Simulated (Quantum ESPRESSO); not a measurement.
# Vibrational modes of Li₃ClO

Li₃ClO, cubic, space group Pm3̄m (No. 221), with a = 3.769 Å. Drawn are three of the zone-centre modes. The arrows give direction and relative size of each atom's displacement. Modes computed with LDA in Quantum ESPRESSO, at the computed lattice constants.

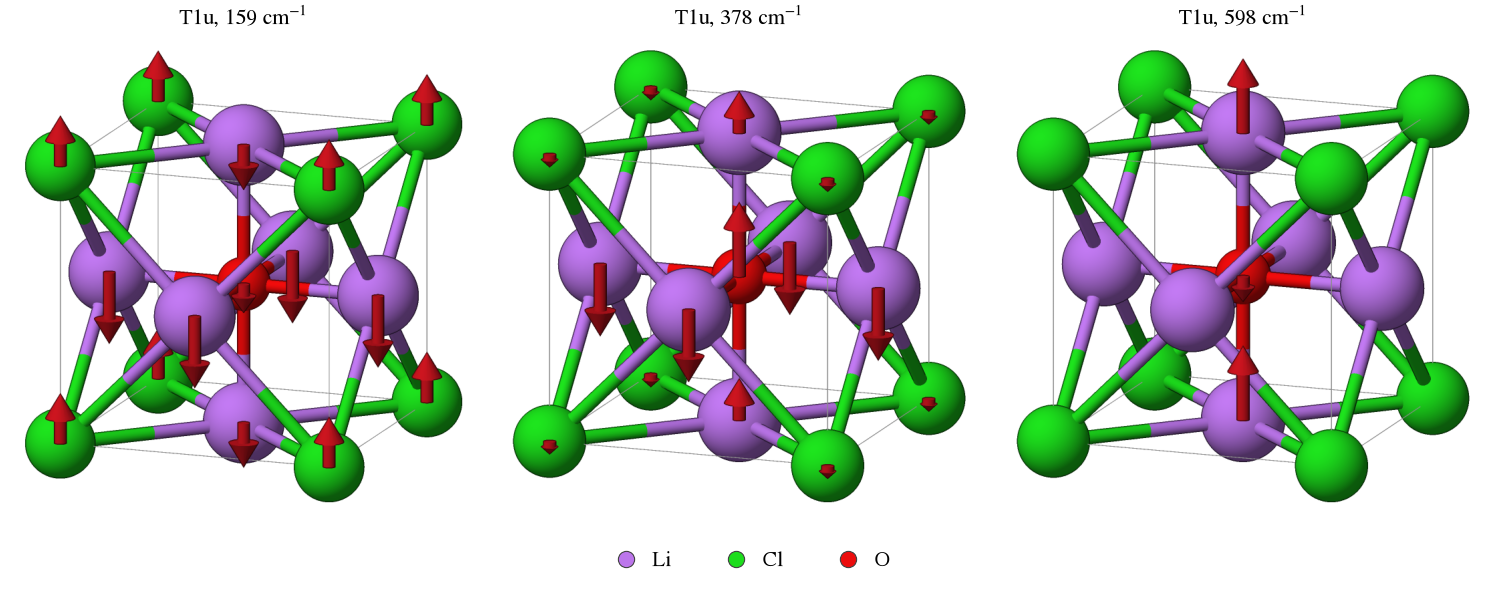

The T1u mode at 159 cm⁻¹ is threefold, so the motion can also point elsewhere; in it Cl has 47 % of the kinetic energy. It absorbs infrared light. The T1u mode at 378 cm⁻¹ is threefold, so the motion can also point elsewhere; in it O has 49 % of the kinetic energy. The T1u mode at 598 cm⁻¹ is threefold, so the motion can also point elsewhere; in it only Li and O atoms move. It absorbs infrared light. For polar vibrations these are the transverse frequencies; the longitudinal partner, which the crystal's own electric field lifts, lies higher.

Wall times in the study that this comes from, which may hold more runs than are used here (LDA, Li3ClO, 5 atoms, k-mesh 8×8×8, cutoff 92 Ry), on shared hosts:

| program | run | hardware | wall time |
| --- | --- | --- | --- |
| Quantum ESPRESSO's pw.x | SCF | 4 MPI ranks of Arm Neoverse V1 | 16 s |
| Quantum ESPRESSO's ph.x | phonons by linear response | 4 MPI ranks of Arm Neoverse V1 | 8 min |
| Quantum ESPRESSO's dynmat.x | zone-centre modes, IR and Raman | 1 thread of Arm Neoverse V1 | 0.45 s |

Each time is that of one step. Some steps read the files of earlier runs, which need not all be listed here.

[This study's Quantum ESPRESSO runs used version 7.5.]
